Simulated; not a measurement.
```yaml
crystal:
  lattice:
    - [4.10757, 0.00000, 0.00000]
    - [-2.05378, 3.55726, 0.00000]
    - [0.00000, 0.00000, 7.33723]
  atoms:
    - { symbol: Eu, position: [0.00000, 0.00000, 0.00000] }
    - { symbol: As, position: [0.66667, 0.33333, 0.72650] }
    - { symbol: As, position: [0.33333, 0.66667, 0.27350] }
    - { symbol: Mn, position: [0.66667, 0.33333, 0.37792] }
    - { symbol: Mn, position: [0.33333, 0.66667, 0.62208] }
```

Space group P-3m1; the SCF solution may not be the lowest one; no Hubbard U on the f states and no spin–orbit coupling; the program warned that another magnetic order may lie lower; spin-polarised.

Level of theory: Kohn-Sham DFT of a periodic cell, BLYP with D4, built-in PAW.

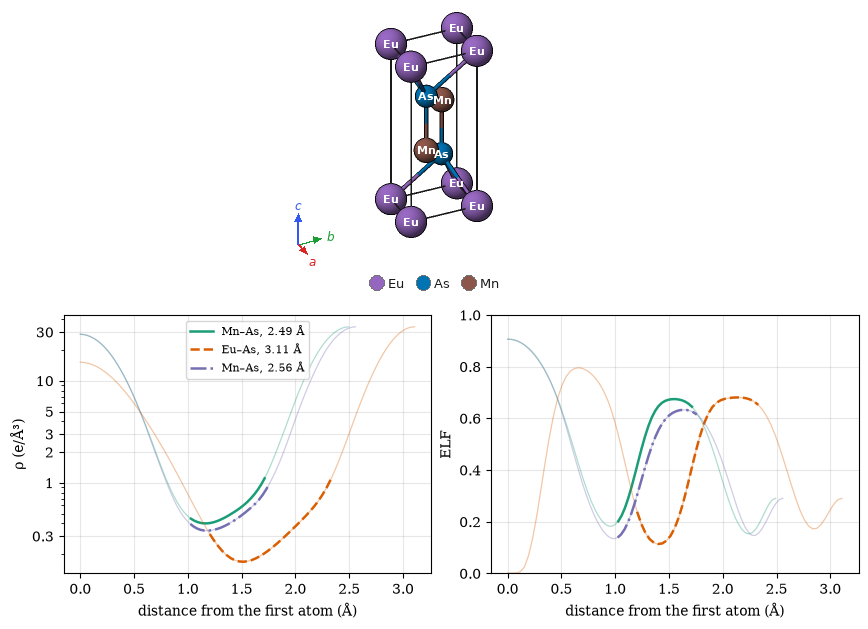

EuMn$_{2}$As$_{2}$. Valence electron density and ELF along straight lines between neighbouring atoms. Thin, pale parts lie inside the atomic spheres. The structure is drawn too.

The density is the valence pseudo-density of a PAW calculation; it isn't the true density close to the nuclei.

What can be read from the curves?

Answer. Mn–As (2.49 Å): ρ at the midpoint is about 0.41 e/Å³; the ELF is about 0.50 at the midpoint.
Eu–As (3.11 Å): the density is about 0.17 e/Å³ at the midpoint; the ELF is about 0.20 at the midpoint.
Mn–As (2.56 Å): the density is about 0.35 e/Å³ at the midpoint; the ELF is about 0.40 at the midpoint.

The BLYP+D4 cell relaxation behind this (5 atoms in its input) took 4.2 min of wall time on 2 threads of AMD EPYC 7R13 (Zen 3), with a peak memory of 0.78 GiB. The command was `dft run input.yaml --threads 2 --pin off --max-ram 5632MiB --backend cpu --events-out ev --progress --plain --runs-dir out`. The host was shared, and the program was a development build.
